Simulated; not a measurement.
# Which axis? Three views of CaNi₅

CaNi₅, hexagonal, space group P6/mmm (No. 191), a = 4.859 Å and c = 3.905 Å. Cell and atoms were relaxed with PBE with D3(BJ) dispersion.

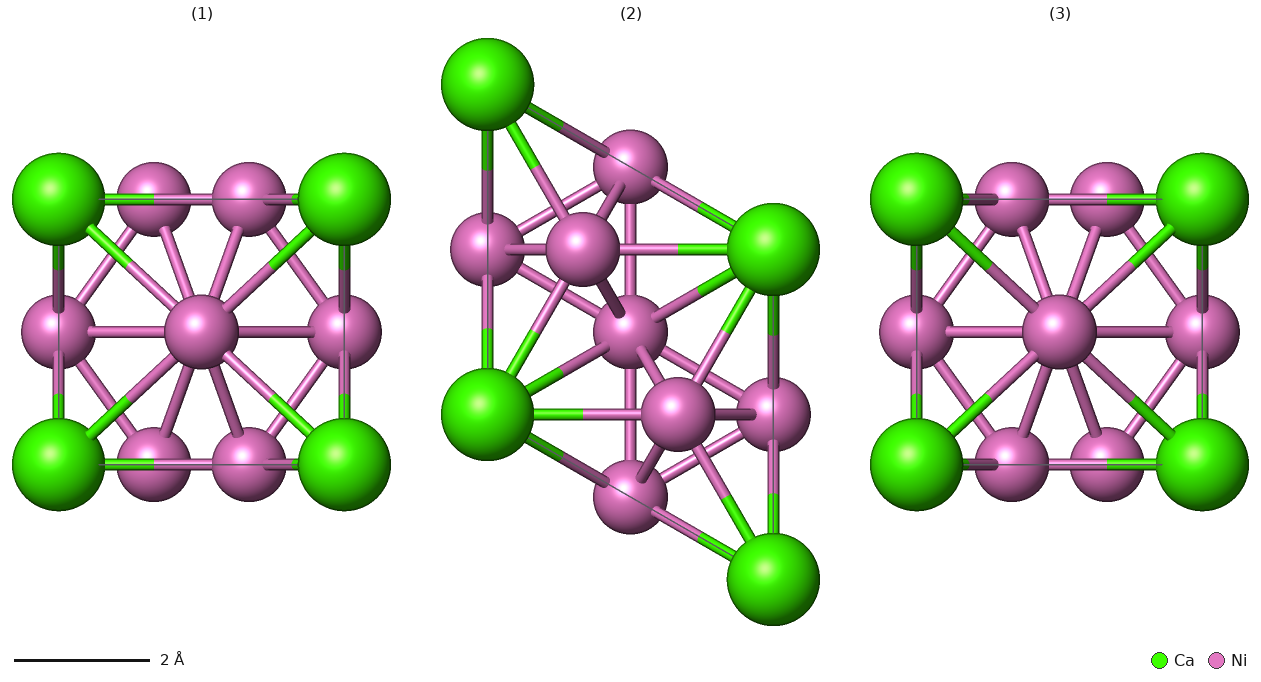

**Which panel looks down c?** Panel (2). Down c the outline of a hexagonal cell is a rhombus with angles of 60° and 120°, 4.86 Å on a side. The other two show rectangles of 4.21 by 3.90 Å, since a and b make an angle of 120° and so one of them is seen foreshortened.

Atoms that lie behind one another merge in such a view: the 17 balls drawn show at 11 places down a, 11 places down b and 11 places down c.

The run says nothing on whether this crystal structure is the stable one.

Cost of the run (cell relaxation, PBE+D3(BJ), spin-polarised, CaNi5, 6 atoms, k-mesh 9×9×8, cutoff 420 eV): 30 s of wall time on 4 threads of Intel Xeon 6975P-C (Granite Rapids), shared host.
